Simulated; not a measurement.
# WS₂: electron bands

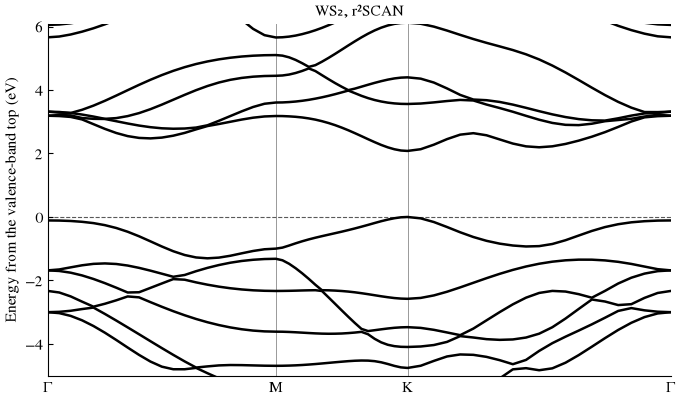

A single layer of WS₂ with a hexagonal cell, 3.1 Å from its lowest to its highest nuclei, with a = 3.145 Å in the plane. These bands were computed with r²SCAN (a plane-wave cutoff of 500 eV and 10 × 10 × 1 k-points). Zero is the top of the valence band.

Both band edges lie at K on this path. The gap is 2.08 eV and direct on this path, to within 0.01 eV. Spin–orbit coupling is left out.

| point | highest filled (eV) | lowest empty (eV) | difference (eV) |
| --- | --- | --- | --- |
| Γ | −0.11 | 3.19 | 3.30 |
| M | −1.00 | 3.18 | 4.18 |
| K | 0.00 | 2.08 | 2.08 |

Measured cost: 47 s on 4 threads of Intel Xeon Platinum 8259CL at 2.50GHz (Skylake/Cascade Lake), shared host (SCF, optical response and bands, r2SCAN, WS2, 3 atoms, k-mesh 10×10×1, cutoff 500 eV, dense mesh 21×21×1).
